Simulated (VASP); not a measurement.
# Ni2SeS: pressure against volume scale, fitted and tested on a withheld row

System: Ni2SeS, 1 Se, 2 Ni and 1 S in the cell, space group P-4m2. It takes the structure of a Materials Project entry for Mg2SeS (space group 115 there), with some of its atoms replaced by other elements, volume scaled by an estimate. From the study “Ni2SeS: structure and properties in VASP”.

Method: AM05, spin-polarised from a ferromagnetic start; plane waves and PAW (Se, Ni, S); invented cell; AM05, spin-polarised from a ferromagnetic start; plane waves and PAW (Se, Ni, S); invented cell (VASP 6.6.1). Settings shared by all rows: PAW datasets (Se, Ni, S), PAW release PBE 64, 6×6×5 k-mesh, ENCUT 400 eV, ISMEAR 0, SIGMA 0.05 eV, starting moments 0 1 1 0 μB. Spin-orbit coupling is left out; it would split some degenerate bands. The k-sampling is coarse for a metal, so the Fermi level, moments, pressures and the shape of the cell carry errors. Only the typed magnetic starts were tried, so the magnetic ground state may differ and with it the other results. All values are for a static lattice at zero temperature.

The table, with one value held back:

```
volume scale  pressure (GPa)
        0.94               ?
        0.96            5.01
        0.98            2.35
           1           -0.04
        1.02           -2.15
        1.04           -4.02
        1.06           -5.70
```

Q: Fit the rows given and predict the pressure at volume scale = 0.94.

**Law.** The bulk modulus is B = −dP/d ln V, and it changes with volume, so the pressure is fitted as a parabola in u = ln(V/1). In symbols, P = c0 + c1 u + c2 u², with pressure in GPa.

**Fit.** Least squares on 6 rows gives c0 = -0.028247, c1 = -112.537 and c2 = 263.725.

```
volume scale          u  computed     fit  computed − fit
        0.96  -0.040822      5.01   5.005           0.005
        0.98  -0.020203      2.35   2.353          -0.003
           1          0     -0.04  -0.028          -0.012
        1.02   0.019803     -2.15  -2.153           0.003
        1.04   0.039221     -4.02  -4.036           0.016
        1.06   0.058269     -5.70  -5.690          -0.010
```

At V = 1, where u = 0, the slope gives B = −dP/d ln V = 113 GPa. The fit crosses zero pressure at u = -2.5e-4, V = 0.9997.

Shape and fractional positions are held, so this modulus can lie above that of a cell free to relax.

**Prediction.** At volume scale = 0.94, u = -0.061875, so the law predicts 7.945 GPa. The computed value is 8.00 GPa, 0.055 above the prediction (0.7 % of it). The row lies beyond the fitted rows, so this is an extrapolation. The miss is 5.8 times the rms residual of the fit, 0.010.

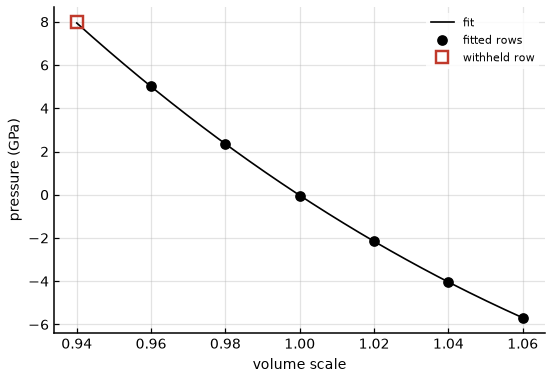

The rows, the fitted law and the withheld row.

Wall times in the study that this comes from, which may hold more runs than are used here (VASP, SCF, AM05, spin-polarised, Ni2SeS, 4 atoms, k-mesh 6×6×5, cutoff 400 eV): 7 runs, 36 to 52 s each, on 2 MPI ranks of AMD EPYC 7R43 (Zen 3), shared host.

[Lines on the potential files, build, host, timing and source positions are cut from VASP's logs without a mark.]

[Logs are printed without paths, hosts, clocks, repeated set-up lines and the standing remarks that a program may print on its own settings, such as how far it seeks lower states.]

[Hosts, paths, dates, database ids (printed as entryN), source tags and the programs' standing remarks are cut or masked in the printed files.]

[A measured line is paired with the nearest computed mode of its activity, which favours agreement.]

[In band tables of VASP the shares of atoms and orbitals are scaled to a sum of 1 inside the atoms' spheres.]
